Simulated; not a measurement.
# CuO: which moments are parallel?

Tenorite (CuO), monoclinic, space group Cc (No. 9). Collinear spins, PBE+U. Red arrows stand for moments up, blue ones for moments down; the arrows' direction in space is only a way to draw them. Other atoms are drawn small. Thin lines mark a cell that repeats in the calculation.

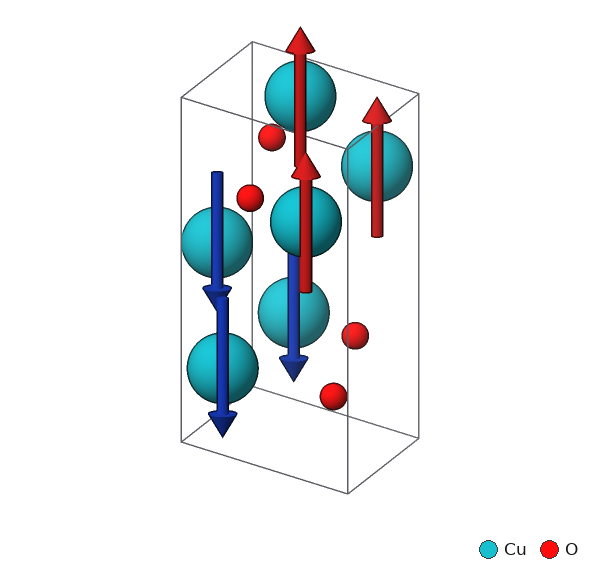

The Cu atoms carry 0.60 μB each, as the program attributes them to the atoms. Weaker moments, up to 0.17 μB on O, have no arrow. Counted once each, as many moments point up as down, so the order is antiferromagnetic; the picture shows some atoms more than once. Seen from any one Cu atom, of the 4 Cu at 2.90 Å, 2 are parallel and 2 antiparallel; both Cu at 3.07 Å are parallel; both Cu at 3.10 Å are antiparallel. One run doesn't tell whether another order has a lower energy.

Measured cost: 2.3 min on 2 threads of Arm Neoverse V2, shared host (SCF, PBE+U, spin-polarised, CuO, 8 atoms, k-mesh 12×6×6, cutoff 420 eV).
